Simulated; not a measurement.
# SbAs: single points about a listed cell

Aim: see how energy, forces, stress and gap of SbAs answer to further strains and shifts, swapped elements, distortions that keep the symmetry. Nothing is relaxed unless a step says so.

Program: an electronic-structure code. Level of theory: DFT PBEsol, scalar-relativistic, plane waves, PAW. These are calculated values, not measurements.

### 1 Starting point

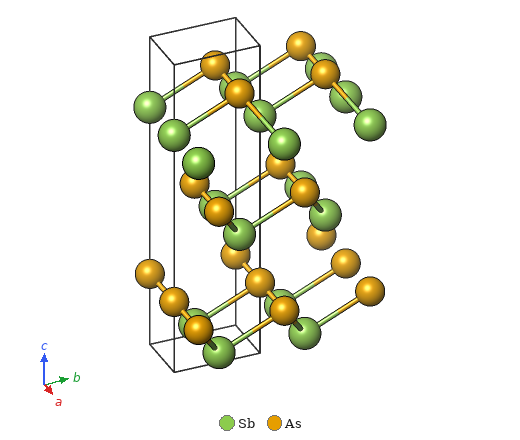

The starting structure, seen slightly off an axis (antimony green, arsenic amber). 2×2×1 cells are drawn. The cell drawn here is the conventional one.

As a file:

```xyz
2
Lattice="2.0327 1.1736 3.7166 -2.0327 1.1736 3.7166 0.0000 -2.3472 3.7166" Properties=species:S:1:pos:R:3 pbc="T T T"
Sb    0.0000    0.0000    2.5544
As    0.0000    0.0000    8.5954
```

The structure comes from the Materials Project (structure only).

### 2 The listed cell as it stands

The input, input.yaml:

```yaml
crystal:
  lattice:
    - [2.0327141219, 1.1735880455, 3.7165943]
    - [-2.0327141219, 1.1735880455, 3.7165943]
    - [0.0, -2.3471760909, 3.7165943]
  atoms:
    - { symbol: Sb, position: [0.22909841, 0.22909841, 0.22909841] }
    - { symbol: As, position: [0.77089959, 0.77089959, 0.77089959] }
basis:
  ecutwfc: 420
kpoints:
  mp_grid: { grid: [12, 12, 12] }
hamiltonian:
  xc: pbesol
scf:
  occupations: { method: gaussian, width: 0.1 }
output:
  forces: true
  stress: true
  eigenvalues: true
  populations: true
```

What it wrote, shortened:

```text
Warning: RAYON_NUM_THREADS=1 ignored (pool sized by the plan → 1); use --threads N
[...]
Pseudopotentials: kind: paw
Pseudopotential: Sb, paw, valence charge 15, recommended cutoff 420 eV (normal), Sb.paw
Pseudopotential: As, paw, valence charge 15, recommended cutoff 420 eV (normal), As.paw
Functional definition: PBEsol
[...]
Crystal: 2 atoms, lattice volume = 53.197 Å³
Basis set: ecut = 420 eV, 1027 PW (Γ), exchange–correlation on 60×60×60 points (8 copies of the dense FFT grid, shifted against one another)
Bands: 19, of which v1, the nominal top of the filled ones, is band 15 counted from 1 (14 counted from 0)
Symmetry: 6 space group operations
Space group: R3m (ITA 160), of the structure as read, at distance tolerance 3.8e-5 Å
k-points: 189 of 1728 (time reversal used)
[...]
SCF iter   1: F=—  HF=-11221.102623 eV  |F-HF|=—  |Δ(HF+E_count)|=         —  Δρ=3.13e-3  dr2=7.88e-3  ethr=1.77e-3  ⟨swp⟩=5.6  Hψ=17656  notcnv=0
[...]
SCF iter   7: F=-11221.099234 eV  HF=-11221.099234 eV  |F-HF|=2.27e-9  |Δ(HF+E_count)|=   3.41e-7  Δρ=9.19e-6  dr2=4.79e-8  ethr=3.33e-10  ⟨swp⟩=6.0  Hψ=17586  notcnv=0
[...]
SCF converged after 7 iterations
Free energy (F): -11221.099234 eV
[...]
E sigma→0 (E₀):  -11221.098664 eV
Entropy (-TS):   -0.001140 eV (-0.570 meV/atom)
Fermi energy:    9.731799 eV
[...]
--- Forces (eV/Å), atoms counted from 1 ---
  atom   1  Sb    -0.00000000     0.00000000     0.11012643
  atom   2  As     0.00000000    -0.00000000    -0.11009876
[...]
--- Stress (GPa, compression-positive) ---
       -1.426283      -0.000000       0.000000
        0.000000      -1.426283      -0.000000
        0.000000      -0.000000      -2.169715
  P = ⅓ Tr σ = -1.6741 GPa (-16.741 kbar)
--- Band table (eV; the first three rows and the last of 189) ---
  k-point 0: bands = ["-26.1951", "-26.1951", "-26.1824", "-26.1824", "-26.1760", "-19.5691", "-19.5691", "-19.5375", "-19.5375", "-19.5297", "-3.8346", "4.2161", "7.5123", "7.9656", "7.9656", "11.6224", "12.6005", "12.6005", "15.8182"]
[...]
--- Löwdin populations: 2 sites ---
  site symbol       q [e]
     0     Sb     14.6915
     1     As     15.2387
  spilling = 0.002328 (of n_electrons = 30.000000)
```

Run time: 14 s. Hardware: 1 thread of an x86-64 CPU, shared host; peak memory 0.53 GiB.

By site:

```tsv
atom	Löwdin electrons
Sb1	14.69
As2	15.24
```

### 3 A change within the space group

Against the listed cell: strain xx, yy, zz, yz, xz, xy = +3.3, +3.3, -2.7, +0.0, +0.0, +0.0 %; atoms moved by 0.03 Å root mean square, at most 0.03 Å.

The input, input.yaml:

```yaml
crystal:
  lattice:
    - [2.099366818, 1.2120699975, 3.6154657691]
    - [-2.099366818, 1.2120699975, 3.6154657691]
    - [0.0, -2.4241399949, 3.6154657691]
  atoms:
    - { symbol: Sb, position: [0.2264077747, 0.2264077747, 0.2264077747] }
    - { symbol: As, position: [0.7735902253, 0.7735902253, 0.7735902253] }
basis:
  ecutwfc: 420
kpoints:
  mp_grid: { grid: [12, 12, 12] }
hamiltonian:
  xc: pbesol
scf:
  occupations: { method: gaussian, width: 0.1 }
output:
  forces: true
  stress: true
  eigenvalues: true
```

What it wrote, shortened:

```text
Warning: RAYON_NUM_THREADS=1 ignored (pool sized by the plan → 1); use --threads N
[...]
Pseudopotentials: kind: paw
Pseudopotential: Sb, paw, valence charge 15, recommended cutoff 420 eV (normal), Sb.paw
Pseudopotential: As, paw, valence charge 15, recommended cutoff 420 eV (normal), As.paw
Functional definition: PBEsol
[...]
Crystal: 2 atoms, lattice volume = 55.199 Å³
Basis set: ecut = 420 eV, 1051 PW (Γ), exchange–correlation on 60×60×60 points (8 copies of the dense FFT grid, shifted against one another)
Bands: 19, of which v1, the nominal top of the filled ones, is band 15 counted from 1 (14 counted from 0)
Symmetry: 6 space group operations
Space group: R3m (ITA 160), of the structure as read, at distance tolerance 3.8e-5 Å
k-points: 189 of 1728 (time reversal used)
[...]
SCF iter   1: F=—  HF=-11221.042451 eV  |F-HF|=—  |Δ(HF+E_count)|=         —  Δρ=2.98e-3  dr2=8.14e-3  ethr=1.77e-3  ⟨swp⟩=5.6  Hψ=17504  notcnv=0
[...]
SCF iter   7: F=-11221.038986 eV  HF=-11221.038986 eV  |F-HF|=2.11e-8  |Δ(HF+E_count)|=   3.51e-7  Δρ=1.04e-5  dr2=7.52e-8  ethr=3.33e-10  ⟨swp⟩=6.0  Hψ=17624  notcnv=0
[...]
SCF converged after 7 iterations
Free energy (F): -11221.038986 eV
[...]
E sigma→0 (E₀):  -11221.038747 eV
Entropy (-TS):   -0.000477 eV (-0.239 meV/atom)
Fermi energy:    9.026889 eV
[...]
--- Forces (eV/Å), atoms counted from 1 ---
  atom   1  Sb     0.00000000     0.00000000     0.34808664
  atom   2  As     0.00000000    -0.00000000    -0.34806636
[...]
--- Stress (GPa, compression-positive) ---
       -4.365206       0.000000       0.000000
        0.000000      -4.365206       0.000000
        0.000000       0.000000      -1.625011
  P = ⅓ Tr σ = -3.4518 GPa (-34.518 kbar)
--- Band table (eV; the first three rows and the last of 189) ---
  k-point 0: bands = ["-26.7279", "-26.7279", "-26.7061", "-26.7061", "-26.6968", "-20.1054", "-20.1054", "-20.0739", "-20.0739", "-20.0648", "-4.1276", "3.6079", "7.1865", "7.1865", "7.5752", "10.8576", "11.9307", "11.9307", "15.0818"]
[...]
```

Wall time 12 s (1 thread of an x86-64 CPU, shared host); peak memory 0.55 GiB.

### 4 A distortion that keeps the symmetry

The change: strain xx, yy, zz, yz, xz, xy = +4.1, +4.1, +5.6, +0.0, +0.0, +0.0 %; atoms moved by 0.15 Å root mean square, at most 0.15 Å.

The input, input.yaml:

```yaml
crystal:
  lattice:
    - [2.1153846052, 1.2213178713, 3.9234971047]
    - [-2.1153846052, 1.2213178713, 3.9234971047]
    - [0.0, -2.4426357425, 3.9234971047]
  atoms:
    - { symbol: Sb, position: [0.2425515867, 0.2425515867, 0.2425515867] }
    - { symbol: As, position: [0.7574464133, 0.7574464133, 0.7574464133] }
basis:
  ecutwfc: 420
kpoints:
  mp_grid: { grid: [12, 12, 12] }
hamiltonian:
  xc: pbesol
scf:
  occupations: { method: gaussian, width: 0.1 }
output:
  forces: true
  stress: true
  eigenvalues: true
```

What it wrote, shortened:

```text
Warning: RAYON_NUM_THREADS=1 ignored (pool sized by the plan → 1); use --threads N
[...]
Pseudopotentials: kind: paw
Pseudopotential: Sb, paw, valence charge 15, recommended cutoff 420 eV (normal), Sb.paw
Pseudopotential: As, paw, valence charge 15, recommended cutoff 420 eV (normal), As.paw
Functional definition: PBEsol
[...]
Crystal: 2 atoms, lattice volume = 60.819 Å³
Basis set: ecut = 420 eV, 1189 PW (Γ), exchange–correlation on 64×64×64 points (8 copies of the dense FFT grid, shifted against one another)
Bands: 19, of which v1, the nominal top of the filled ones, is band 15 counted from 1 (14 counted from 0)
Symmetry: 6 space group operations
Space group: R3m (ITA 160), of the structure as read, at distance tolerance 3.9e-5 Å
k-points: 189 of 1728 (time reversal used)
[...]
SCF iter   1: F=—  HF=-11220.538334 eV  |F-HF|=—  |Δ(HF+E_count)|=         —  Δρ=2.33e-3  dr2=4.52e-3  ethr=1.77e-3  ⟨swp⟩=5.8  Hψ=17536  notcnv=0
[...]
SCF iter   7: F=-11220.535913 eV  HF=-11220.535913 eV  |F-HF|=5.16e-8  |Δ(HF+E_count)|=   4.20e-8  Δρ=8.98e-6  dr2=5.89e-8  ethr=3.33e-10  ⟨swp⟩=5.5  Hψ=15258  notcnv=0
[...]
SCF converged after 7 iterations
Free energy (F): -11220.535913 eV
[...]
E sigma→0 (E₀):  -11220.533678 eV
Entropy (-TS):   -0.004469 eV (-2.235 meV/atom)
Fermi energy:    7.529096 eV
[...]
--- Forces (eV/Å), atoms counted from 1 ---
  atom   1  Sb     0.00000000    -0.00000000    -1.04131552
  atom   2  As     0.00000000     0.00000000     1.04131699
[...]
--- Stress (GPa, compression-positive) ---
       -8.745936       0.000000       0.000000
       -0.000000      -8.745936      -0.000000
        0.000000      -0.000000     -13.137471
  P = ⅓ Tr σ = -10.2098 GPa (-102.098 kbar)
--- Band table (eV; the first three rows and the last of 189) ---
  k-point 0: bands = ["-28.0277", "-28.0233", "-28.0233", "-28.0079", "-28.0079", "-21.4773", "-21.4773", "-21.4764", "-21.4725", "-21.4725", "-4.5509", "1.4411", "5.4368", "6.6436", "6.6436", "10.4798", "10.4798", "10.7346", "12.7401"]
[...]
```

It took 12 s on 1 thread of an x86-64 CPU, shared host; peak memory 0.57 GiB.

### 5 A distortion that keeps the symmetry

The change: strain xx, yy, zz, yz, xz, xy = -0.2, -0.2, -6.2, +0.0, +0.0, +0.0 %; atoms moved by 0.15 Å root mean square, at most 0.15 Å.

The input, input.yaml:

```yaml
crystal:
  lattice:
    - [2.0295227607, 1.1717455123, 3.4877635889]
    - [-2.0295227607, 1.1717455123, 3.4877635889]
    - [0.0, -2.3434910245, 3.487763589]
  atoms:
    - { symbol: Sb, position: [0.2156452333, 0.2156452333, 0.2156452333] }
    - { symbol: As, position: [0.7843527667, 0.7843527667, 0.7843527667] }
basis:
  ecutwfc: 420
kpoints:
  mp_grid: { grid: [12, 12, 12] }
hamiltonian:
  xc: pbesol
scf:
  occupations: { method: gaussian, width: 0.1 }
output:
  forces: true
  stress: true
  eigenvalues: true
  populations: true
```

What it wrote, shortened:

```text
Warning: RAYON_NUM_THREADS=1 ignored (pool sized by the plan → 1); use --threads N
[...]
Pseudopotentials: kind: paw
Pseudopotential: Sb, paw, valence charge 15, recommended cutoff 420 eV (normal), Sb.paw
Pseudopotential: As, paw, valence charge 15, recommended cutoff 420 eV (normal), As.paw
Functional definition: PBEsol
[...]
Crystal: 2 atoms, lattice volume = 49.765 Å³
Basis set: ecut = 420 eV, 965 PW (Γ), exchange–correlation on 60×60×60 points (8 copies of the dense FFT grid, shifted against one another)
Bands: 19, of which v1, the nominal top of the filled ones, is band 15 counted from 1 (14 counted from 0)
Symmetry: 6 space group operations
Space group: R3m (ITA 160), of the structure as read, at distance tolerance 3.7e-5 Å
k-points: 189 of 1728 (time reversal used)
[...]
SCF converged after 7 iterations
Free energy (F): -11220.665358 eV
[...]
E sigma→0 (E₀):  -11220.664621 eV
Entropy (-TS):   -0.001473 eV (-0.737 meV/atom)
Fermi energy:    10.755309 eV
[...]
--- Forces (eV/Å), atoms counted from 1 ---
  atom   1  Sb     0.00000000     0.00000000     2.42574650
  atom   2  As     0.00000000    -0.00000000    -2.42574547
[...]
--- Stress (GPa, compression-positive) ---
        9.755771       0.000000       0.000000
        0.000000       9.755771      -0.000000
       -0.000000      -0.000000       5.811362
  P = ⅓ Tr σ = 8.4410 GPa (84.410 kbar)
--- Band table (eV; the first three rows and the last of 189) ---
  k-point 0: bands = ["-25.3323", "-25.3323", "-25.2806", "-25.2806", "-25.2620", "-18.7093", "-18.7093", "-18.6396", "-18.6396", "-18.6251", "-3.6715", "5.9739", "8.1406", "8.1406", "9.5295", "11.6224", "13.3733", "13.3733", "17.0641"]
[...]
--- Löwdin populations: 2 sites ---
  site symbol       q [e]
     0     Sb     14.6551
     1     As     15.2535
  spilling = 0.003046 (of n_electrons = 30.000000)
```

Run time: 13 s. Hardware: 1 thread of an x86-64 CPU, shared host; peak memory 0.52 GiB.

Site by site:

```tsv
atom	Löwdin electrons
Sb1	14.66
As2	15.25
```

### 6 One element swapped, cell strained: Sb → N, first probe

The change: N takes all sites of Sb, and lengths are scaled by 0.842 as a first guess of the size; strain xx, yy, zz, yz, xz, xy = +6.3, +6.3, -2.7, +0.0, +0.0, +0.0 %; atoms moved by 0.10 Å root mean square, at most 0.10 Å.

The input, input.yaml:

```yaml
crystal:
  lattice:
    - [1.818557762, 1.0499448134, 3.0434360971]
    - [-1.818557762, 1.0499448134, 3.0434360971]
    - [0.0, -2.0998896268, 3.0434360972]
  atoms:
    - { symbol: "N", position: [0.2201296255, 0.2201296255, 0.2201296255] }
    - { symbol: As, position: [0.7798683745, 0.7798683745, 0.7798683745] }
basis:
  ecutwfc: 420
kpoints:
  mp_grid: { grid: [6, 6, 6] }
hamiltonian:
  xc: pbesol
scf:
  occupations: { method: gaussian, width: 0.1 }
output:
  forces: true
  stress: true
  eigenvalues: true
```

What it wrote, shortened:

```text
[...]
SCF converged after 6 iterations
Free energy (F): -5188.993233 eV
[...]
E sigma→0 (E₀):  -5188.993227 eV
Entropy (-TS):   -0.000012 eV (-0.006 meV/atom)
Fermi energy:    6.775514 eV
[...]
--- Forces (eV/Å), atoms counted from 1 ---
  atom   1  N      0.00000000    -0.00000000    -1.11684704
  atom   2  As     0.00000000     0.00000000     1.11688967
[...]
--- Stress (GPa, compression-positive) ---
      -32.410972       0.000000      -0.000000
        0.000000     -32.410972       0.000000
       -0.000000       0.000000     -14.077623
  P = ⅓ Tr σ = -26.2999 GPa (-262.999 kbar)
--- Band table (eV; the first three rows and the last of 32) ---
  k-point 0: bands = ["-29.4664", "-29.4664", "-29.4500", "-29.4500", "-29.4500", "-8.1865", "-0.2208", "4.9436", "4.9436", "5.9604", "9.4239", "10.6850", "10.6850", "17.0154"]
[...]
```

Wall time 1.2 s (1 thread of an x86-64 CPU, shared host); peak memory 0.36 GiB.

### 7 Substitution of an element, cell strained: Sb → N

input.yaml: that of step 6 with these lines changed.

```diff
@@ -11,3 +11,3 @@
 kpoints:
-  mp_grid: { grid: [6, 6, 6] }
+  mp_grid: { grid: [12, 12, 12] }
 hamiltonian:
@@ -15,3 +15,3 @@
 scf:
-  occupations: { method: gaussian, width: 0.1 }
+  occupations: { method: gaussian, width: 0.02 }
 output:
@@ -20 +20,2 @@
   eigenvalues: true
+  populations: true
```

What it wrote, shortened:

```text
Warning: RAYON_NUM_THREADS=1 ignored (pool sized by the plan → 1); use --threads N
[...]
Pseudopotentials: kind: paw
Pseudopotential: N, paw, valence charge 5, recommended cutoff 420 eV (normal), N.paw
Pseudopotential: As, paw, valence charge 15, recommended cutoff 420 eV (normal), As.paw
Functional definition: PBEsol
[...]
Crystal: 2 atoms, lattice volume = 34.867 Å³
Basis set: ecut = 420 eV, 677 PW (Γ), exchange–correlation on 50×50×50 points (8 copies of the dense FFT grid, shifted against one another)
Bands: 14, of which v1, the nominal top of the filled ones, is band 10 counted from 1 (9 counted from 0)
Symmetry: 6 space group operations
Space group: R3m (ITA 160), of the structure as read, at distance tolerance 3.3e-5 Å
k-points: 189 of 1728 (time reversal used)
[...]
SCF iter   1: F=—  HF=-5188.984925 eV  |F-HF|=—  |Δ(HF+E_count)|=         —  Δρ=1.29e-2  dr2=6.20e-2  ethr=1.77e-3  ⟨swp⟩=6.0  Hψ=13360  notcnv=0
[...]
SCF iter   6: F=-5188.974685 eV  HF=-5188.974685 eV  |F-HF|=2.59e-8  |Δ(HF+E_count)|=   3.25e-7  Δρ=1.08e-5  dr2=1.92e-8  ethr=5.00e-10  ⟨swp⟩=5.0  Hψ=11784  notcnv=0
[...]
SCF converged after 6 iterations
Free energy (F): -5188.974685 eV
[...]
E sigma→0 (E₀):  -5188.974685 eV
Fermi energy:    6.868190 eV
[...]
--- Forces (eV/Å), atoms counted from 1 ---
  atom   1  N      0.00000000    -0.00000000    -1.16298490
  atom   2  As     0.00000000     0.00000000     1.16302067
[...]
--- Stress (GPa, compression-positive) ---
      -32.371866       0.000000      -0.000000
        0.000000     -32.371866       0.000000
       -0.000000       0.000000     -13.635142
  P = ⅓ Tr σ = -26.1263 GPa (-261.263 kbar)
--- Band table (eV; the first three rows and the last of 189) ---
  k-point 0: bands = ["-29.4684", "-29.4684", "-29.4512", "-29.4512", "-29.4510", "-8.1731", "-0.2088", "4.9620", "4.9620", "5.9808", "9.4250", "10.6896", "10.6896", "17.0179"]
[...]
--- Löwdin populations: 2 sites ---
  site symbol       q [e]
     0      N      5.6306
     1     As     14.3115
  spilling = 0.002896 (of n_electrons = 20.000000)
```

Run time: 6.7 s. Hardware: 1 thread of an x86-64 CPU, shared host; peak memory 0.43 GiB.

Per atom:

```tsv
atom	Löwdin electrons
N1	5.63
As2	14.31
```

### 8 Substitution of an element, cell strained: As → P, first probe

Against the listed cell: P takes all sites of As, and lengths are scaled by 0.972 as a first guess of the size; strain xx, yy, zz, yz, xz, xy = -6.0, -6.0, +0.0, +0.0, +0.0, +0.0 %; atoms moved by 0.15 Å root mean square, at most 0.15 Å.

The input, input.yaml:

```yaml
crystal:
  lattice:
    - [1.8580405392, 1.0727402055, 3.6139953807]
    - [-1.8580405392, 1.0727402055, 3.6139953807]
    - [0.0, -2.145480411, 3.6139953807]
  atoms:
    - { symbol: Sb, position: [0.2156452333, 0.2156452333, 0.2156452333] }
    - { symbol: P, position: [0.7843527667, 0.7843527667, 0.7843527667] }
basis:
  ecutwfc: 420
kpoints:
  mp_grid: { grid: [6, 6, 6] }
hamiltonian:
  xc: pbesol
scf:
  occupations: { method: gaussian, width: 0.1 }
output:
  forces: true
  stress: true
  eigenvalues: true
```

What it wrote, shortened:

```text
[...]
SCF converged after 6 iterations
Free energy (F): -7147.322994 eV
[...]
E sigma→0 (E₀):  -7147.322676 eV
Entropy (-TS):   -0.000636 eV (-0.318 meV/atom)
Fermi energy:    11.259093 eV
[...]
--- Forces (eV/Å), atoms counted from 1 ---
  atom   1  Sb     0.00000000     0.00000000     3.35594269
  atom   2  P      0.00000000    -0.00000000    -3.35595023
[...]
--- Stress (GPa, compression-positive) ---
       21.510089       0.000000       0.000000
       -0.000000      21.510089       0.000000
        0.000000       0.000000       9.558331
  P = ⅓ Tr σ = 17.5262 GPa (175.262 kbar)
--- Band table (eV; the first three rows and the last of 32) ---
  k-point 0: bands = ["-18.7099", "-18.7099", "-18.6108", "-18.6108", "-18.5976", "-4.3359", "6.7421", "8.2995", "8.2995", "8.5407", "11.7705", "13.5276", "13.5276", "17.5759"]
[...]
```

Run time: 1.7 s. Hardware: 1 thread of an x86-64 CPU, shared host; peak memory 0.38 GiB.

### 9 One element swapped, cell strained: As → P

input.yaml: that of step 8 with these lines changed.

```diff
@@ -11,3 +11,3 @@
 kpoints:
-  mp_grid: { grid: [6, 6, 6] }
+  mp_grid: { grid: [15, 15, 15] }
 hamiltonian:
```

What it wrote, shortened:

```text
Warning: RAYON_NUM_THREADS=1 ignored (pool sized by the plan → 1); use --threads N
[...]
Pseudopotentials: kind: paw
Pseudopotential: Sb, paw, valence charge 15, recommended cutoff 420 eV (normal), Sb.paw
Pseudopotential: P, paw, valence charge 5, recommended cutoff 420 eV (normal), P.paw
Functional definition: PBEsol
[...]
Crystal: 2 atoms, lattice volume = 43.220 Å³
Basis set: ecut = 420 eV, 847 PW (Γ), exchange–correlation on 60×60×60 points (8 copies of the dense FFT grid, shifted against one another)
Bands: 14, of which v1, the nominal top of the filled ones, is band 10 counted from 1 (9 counted from 0)
Symmetry: 6 space group operations
Space group: R3m (ITA 160), of the structure as read, at distance tolerance 3.5e-5 Å
k-points: 344 of 3375 (time reversal used)
[...]
SCF iter   1: F=—  HF=-7147.275942 eV  |F-HF|=—  |Δ(HF+E_count)|=         —  Δρ=4.17e-3  dr2=1.04e-2  ethr=1.77e-3  ⟨swp⟩=5.8  Hψ=30253  notcnv=0
[...]
SCF iter   7: F=-7147.272126 eV  HF=-7147.272126 eV  |F-HF|=9.44e-9  |Δ(HF+E_count)|=   1.22e-7  Δρ=6.07e-6  dr2=1.26e-8  ethr=5.00e-10  ⟨swp⟩=6.3  Hψ=24508  notcnv=0
[...]
SCF converged after 7 iterations
Free energy (F): -7147.272126 eV
[...]
E sigma→0 (E₀):  -7147.270923 eV
Entropy (-TS):   -0.002406 eV (-1.203 meV/atom)
Fermi energy:    11.244030 eV
[...]
--- Forces (eV/Å), atoms counted from 1 ---
  atom   1  Sb     0.00000000     0.00000000     3.45190592
  atom   2  P      0.00000000    -0.00000000    -3.45188942
[...]
--- Stress (GPa, compression-positive) ---
       21.423269      -0.000000      -0.000000
        0.000000      21.423269       0.000000
        0.000000       0.000000      11.397149
  P = ⅓ Tr σ = 18.0812 GPa (180.812 kbar)
--- Band table (eV; the first three rows and the last of 344) ---
  k-point 0: bands = ["-18.7083", "-18.7083", "-18.6072", "-18.6072", "-18.5932", "-4.3335", "6.7601", "8.3037", "8.3037", "8.5582", "11.7659", "13.5230", "13.5230", "17.5860"]
[...]
```

Run time: 14 s. Hardware: 1 thread of an x86-64 CPU, shared host; peak memory 0.58 GiB.

### 10 All points side by side

```
step                                               case  energy (meV/atom)  pressure (GPa)  largest force (eV/Å)  gap on the mesh (eV)
                                            listed cell                  0            -1.7                  0.11                  0.00
   3                    a change within the space group              +30.0            -3.5                  0.35                  0.08
   4               a distortion that keeps the symmetry             +282.5           -10.2                  1.04                  0.00
   5               a distortion that keeps the symmetry             +217.0             8.4                  2.43                  0.00
   7  substitution of an element, cell strained: Sb → N                n/a           -26.1                  1.16                  0.28
   9         one element swapped, cell strained: As → P                n/a            18.1                  3.45                  0.00
```

Energies are counted from the listed cell, with the smearing taken to zero. Other atoms or functionals have another zero of energy (n/a). A gap of 0.00 means none on the mesh at this level.

What this shows: The listed cell carries -1.7 GPa and forces up to 0.11 eV/Å at this level, so it is not this functional's equilibrium. No comparable point lies below the listed cell. The costliest is step 4, at 282 meV/atom. Among the distorted cells of the listed formula and level the largest force, 2.43 eV/Å, comes in step 5, shared by 2 atoms. Among the distorted cells of the listed formula and level the gap runs from none (metal) to 0.08 eV. These runs have no spin-orbit coupling; with Sb it would split and shift bands.

These are semilocal Kohn-Sham gaps, which aren't the measured quantity. Such gaps usually fall short of the measured ones; spin-orbit coupling, left out here, narrows gaps with Sb, so the two errors partly cancel.
